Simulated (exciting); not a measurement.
Two BSE runs for the B K edge of BAsO4, space group I-4. Run A: exciting, all-electron LAPW+lo, LDA, exchange and screened direct term (singlet BSE), 3×3×4 shifted k points, 25 conduction bands, |G+q| up to 3 bohr⁻¹, full RPA screening with nempty = 50, Lorentzian half width 0.45 eV. Run B has a fault in its input.

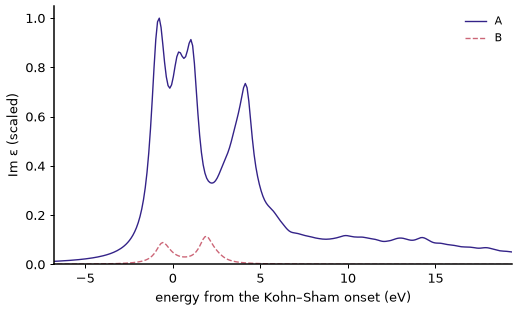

Energy from the Kohn–Sham onset, core level to the lowest empty state found on the meshes used; one zero for both, scaled to A's maximum.

The database entry behind the starting cell is an old determination (1934), so it need not match the best structure at ambient conditions.

Question: What most likely went wrong in run B?

Far too few conduction bands in the BSE (conduction bands from 25 to 2). The spectrum differs from run A by 94 % r.m.s. The highest maximum lies at 1.9 eV (0.11), against -0.8 eV (1.00). The first bright state moves from -0.92 to -0.64 eV. Transitions to the missing bands are absent and can't mix into the lines that are left. Other settings could leave a like mark; this is the change that was made.

Measured cost of this study's runs, whether or not they are used above (exciting, LDA, LAPW, BAsO4, 6 atoms), all on 2 MPI ranks of Arm Neoverse V1, shared host:

| run | k-mesh | empty bands | runs | wall time |
| --- | --- | --- | --- | --- |
| SCF | 4×4×4 | – | 2 | 7.7 to 8.2 min each |
| core-level BSE | 3×3×4 | 25 | 1 | 28 min |
| core-level BSE, from stored matrix elements (altered settings) | 3×3×4 | 2 | 1 | 2.3 min |

Each time is that of one step. Some steps read the files of earlier runs, which need not all be listed here.

[Hosts, paths, dates, database ids (printed as entryN), source tags and the programs' standing remarks are cut or masked in the printed files.]
